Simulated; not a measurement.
# Sharvin conductance of La (P6_3/mmc), part 2 of 2

Is La (P6_3/mmc) a good ballistic conductor along one low-index direction?

unnamed code; plane-wave DFT, PBEsol, PAW files; ballistic transport by layer matching (Landauer), zero bias.

So far, lead conductance per cell (G₀): step 3 (current along the normal of (001)) 1.04.

### 5. Current along the normal of (001), with changed settings

The run is repeated with changed settings as a check of sensitivity.

This step: plane-wave DFT, PBEsol, PAW files; ballistic transport by layer matching (Landauer), zero bias; changed: hamiltonian.pseudopotentials = {"kind": "nc"}, hamiltonian.dispersion = "d3bjatm", basis.ecutwfc = "200 eV".

input.yaml

```yaml
crystal:
  lattice:
    - [3.77, 0.0, 0.0]
    - [-1.885, 3.2649157723, 0.0]
    - [0.0, 0.0, 12.159]
  atoms:
    - { symbol: La, position: [0.0, 0.0, 0.0] }
    - { symbol: La, position: [0.3333333333, 0.6666666667, 0.25] }
    - { symbol: La, position: [0.0, 0.0, 0.5] }
    - { symbol: La, position: [0.6666666667, 0.3333333333, 0.75] }
hamiltonian:
  xc: pbesol
  pseudopotentials: { kind: nc }
  dispersion: d3bjatm
scf:
  occupations: { method: methfessel_paxton, width: 0.1 }
kpoints:
  mp_grid: { grid: [12, 12, 4] }
output:
  transmission:
    leads: [[0, 0]]
    kmesh: [26, 26]
    e_range: [-0.27, 0.27]
    de: 0.036
basis:
  ecutwfc: "200 eV"
```

On the command line:

```bash
$ dft run input.yaml --threads 2 --pin off --max-ram 4096MiB --backend cpu --events-out ev --progress --plain --runs-dir out
```

Numbers of over 12 decimals in the logs are rounded to 6 here.

What it wrote:

```text
Warning: basis.ecutwfc = 200 eV is below the records' recommended 1496.626244 eV, and the density's cutoff is lower with it unless basis.ecutrho_ratio is high enough to keep the records' density cutoff: compare with a run at a higher cutoff
[...]
Crystal: 4 atoms, lattice volume = 149.662 Å³
Basis set: ecut = 200 eV, 983 PW (Γ)
Bands: 27, of which v1, the nominal top of the filled ones, is band 22 counted from 1 (21 counted from 0)
Symmetry: 24 space group operations
[...]
k-points: 57 of 576
[...]
SCF iter   1: F=—  HF=-3796.842537 eV  |F-HF|=—  |Δ(HF+E_count)|=         —  Δρ=5.79e-2  dr2=2.23e0  ethr=3.10e-3  ⟨swp⟩=4.5  Hψ=5428  notcnv=0
[...]
SCF iter   6: F=-3796.128511 eV  HF=-3796.128511 eV  |F-HF|=2.03e-8  |Δ(HF+E_count)|=   3.83e-7  S|Δr|=    0.00e0  Δρ=5.78e-6  dr2=3.60e-8  ethr=2.27e-10  ⟨swp⟩=6.1  Hψ=5264  notcnv=0
SCF 1 converged in 6 iterations: F = -3796.128511 eV  dr2 = 3.60e-8
transmission: 147 of 1470 steps passed
transmission: 294 of 1470 steps passed
[...]
transmission: 1470 of 1470 steps passed
SCF converged after 6 iterations
[...]
Free energy (F): -3796.128511 eV
[...]
Internal energy: -3796.127668 eV  (E = F + TS)
E sigma→0 (E₀):  -3796.128300 eV
Entropy (-TS):   -0.000843 eV (-0.211 meV/atom)
Fermi energy:    11.169294 eV
[...]
--- Band table (eV; the first three rows and the last of 57) ---
  k-point 0: bands = [... 18 lower, 9.2934, 9.2996, 11.8738, 11.9420, 12.1118, 12.1118, 12.1829, 12.1829, ... 1 higher]
  k-point 1: bands = [... 18 lower, 9.3131, 9.4221, 11.8424, 12.1541, 12.1541, 12.2251, 12.2251, 12.2740, ... 1 higher]
  k-point 2: bands = [... 18 lower, 9.3859, 9.3859, 12.0378, 12.0378, 12.2473, 12.2473, 12.2473, 12.2473, ... 1 higher]
  k-point 56: bands = [... 18 lower, 10.7048, 10.7048, 11.0930, 11.0930, 11.1158, 11.1158, 12.1510, 12.1510, ... 1 higher]
--- Transmission ---
  basis      : 55 plane waves across, 21 finite elements along
  points     : 70, standing for a mesh of 26 x 26
[...]
crystal 0  : La4, at the sites [0, 0], period 12.1590 Å: whole cells are its period
[...]
filled         : 89.2 meV over the level at which it is neutral
    channels       : 1.247041e0 a spin
[...]
slowest decay  : 0.0817 /Å at (0.1154, 0.0000)
```

Wall time 2.7 min (2 threads of Arm Neoverse N1, shared host); peak memory 0.28 GiB.

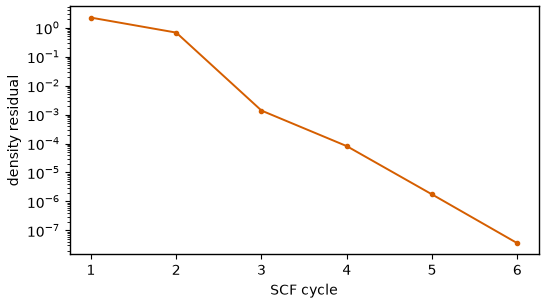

Residual by cycle in this run.

The run finished with changed settings (hamiltonian.pseudopotentials = {"kind": "nc"}, hamiltonian.dispersion = "d3bjatm" and basis.ecutwfc = "200 eV"); it serves as a test.

The two runs compared:

| quantity | this run | sound run | difference |
| --- | --- | --- | --- |
| Fermi energy (eV) | 11.169 | 10.826 | 0.344 |
| ballistic conductance of the lead (S/m²) | 7.460e14 | 6.528e14 | 9.3e13 |
| lead conductance per cell (G₀) | 1.1851 | 1.0370 | 0.148 |

The two runs differ clearly in the ballistic conductance of the lead: 7.5e14 S/m² against 6.5e14 S/m².

### 6. Current along the normal of (001), with changed settings (run 2)

The same run once more with an input made wrong on purpose.

This step: plane-wave DFT, PBEsol, PAW files; ballistic transport by layer matching (Landauer), zero bias; changed: output.transmission.de = 0.2, output.transmission.e_range = [-2, 2], scf.max_iter = 80.

input.yaml, the sections that differ from step 5:

```yaml
hamiltonian:
  xc: pbesol
scf:
  occupations: { method: methfessel_paxton, width: 0.1 }
  max_iter: 80
output:
  transmission: { leads: [[0, 0]], kmesh: [26, 26], e_range: [-2, 2], de: 0.2 }
# crystal, kpoints: as in step 5
# basis: removed
```

What it wrote:

```text
[...]
Crystal: 4 atoms, lattice volume = 149.662 Å³
Basis set: ecut = 420 eV, 2933 PW (Γ)
Bands: 27, of which v1, the nominal top of the filled ones, is band 22 counted from 1 (21 counted from 0)
Symmetry: 24 space group operations
[...]
k-points: 57 of 576
[...]
SCF iter   1: F=—  HF=-24645.004365 eV  |F-HF|=—  |Δ(HF+E_count)|=         —  Δρ=3.60e-3  dr2=1.97e-2  ethr=1.77e-3  ⟨swp⟩=6.8  Hψ=7807  notcnv=0
[...]
SCF iter   7: F=-24645.001621 eV  HF=-24645.001621 eV  |F-HF|=2.55e-10  |Δ(HF+E_count)|=   1.55e-8  S|Δr|=    0.00e0  Δρ=1.74e-6  dr2=4.77e-9  ethr=2.27e-10  ⟨swp⟩=8.8  Hψ=5163  notcnv=0
SCF 1 converged in 7 iterations: F = -24645.001621 eV  dr2 = 4.77e-9
[...]
transmission: 119 of 1190 steps passed
transmission: 238 of 1190 steps passed
[...]
transmission: 1190 of 1190 steps passed
SCF converged after 7 iterations
[...]
Free energy (F): -24645.001621 eV
[...]
Internal energy: -24645.000289 eV  (E = F + TS)
E sigma→0 (E₀):  -24645.001288 eV
Entropy (-TS):   -0.001331 eV (-0.333 meV/atom)
Fermi energy:    10.825571 eV
[...]
--- Band table (eV; the first three rows and the last of 57) ---
  k-point 0: bands = [... 18 lower, 8.8912, 9.0457, 11.2894, 11.4105, 12.0135, 12.0270, 12.0570, 12.0570, ... 1 higher]
  k-point 1: bands = [... 18 lower, 9.0671, 9.0931, 11.3586, 11.6280, 11.8148, 12.0741, 12.0741, 12.1386, ... 1 higher]
  k-point 2: bands = [... 18 lower, 9.1092, 9.1092, 11.5691, 11.5691, 11.9795, 11.9795, 12.1124, 12.1124, ... 1 higher]
  k-point 56: bands = [... 18 lower, 10.4391, 10.4391, 10.7892, 10.7892, 10.7927, 10.7927, 11.6657, 11.6657, ... 1 higher]
--- Transmission ---
  basis      : 109 plane waves across, 17 finite elements along
  points     : 70, standing for a mesh of 26 x 26
[...]
crystal 0  : La4, at the sites [0, 0], period 12.1590 Å: whole cells are its period
[...]
channels       : 1.087278e0 a spin
    conductance    : none, the energies end too early or step too widely for 300 K: set another output.transmission.e_range or a lower de, or, where they end at an eighth of basis.ecutwfc, a higher one
    slowest decay  : 0.0070 /Å at (0.2308, 0.0385)
```

Wall time 7.3 min (2 threads); peak memory 0.49 GiB; 10 min of CPU time.

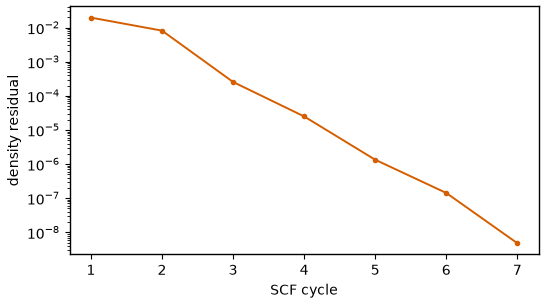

Residual by cycle in this run.

The run finished. A setting was moved off its sound value on purpose, so it serves as a test and not as the result.

The fault put into the input: an energy step too wide for a conductance (output.transmission.de = 0.2 and output.transmission.e_range = [-2, 2]).

### 7. Summary of results

```yaml
sharvin_conductance_along_the_normal_of_001: 6.5e14 S/m²
dos_at_the_fermi_level_per_atom: 1.84 states/eV an atom
r_m_s_fermi_speed: 3.3e5 m/s
resistivity_x_relaxation_time: 3.4e-21 Ω m s
```

What this shows: La (P6_3/mmc) conducts ballistically at 0.65×10¹⁵ S/m² along the one direction obtained, below copper's free-electron value, G0 k_F²/4π = 1.14×10¹⁵ S/m² for k_F = 1.36 Å⁻¹. One direction alone gave a result, so an average ρλ isn't obtained. The principal plasma energies differ by 16 %, so the anisotropy is mild. A ballistic conductance counts channels; it says nothing of how often electrons scatter.

[Logs are printed without paths, hosts, clocks, repeated set-up lines and the standing remarks that a program may print on its own settings, such as how far it seeks lower states.]

[Hosts, paths, dates, database ids (printed as entryN), source tags and the programs' standing remarks are cut or masked in the printed files.]
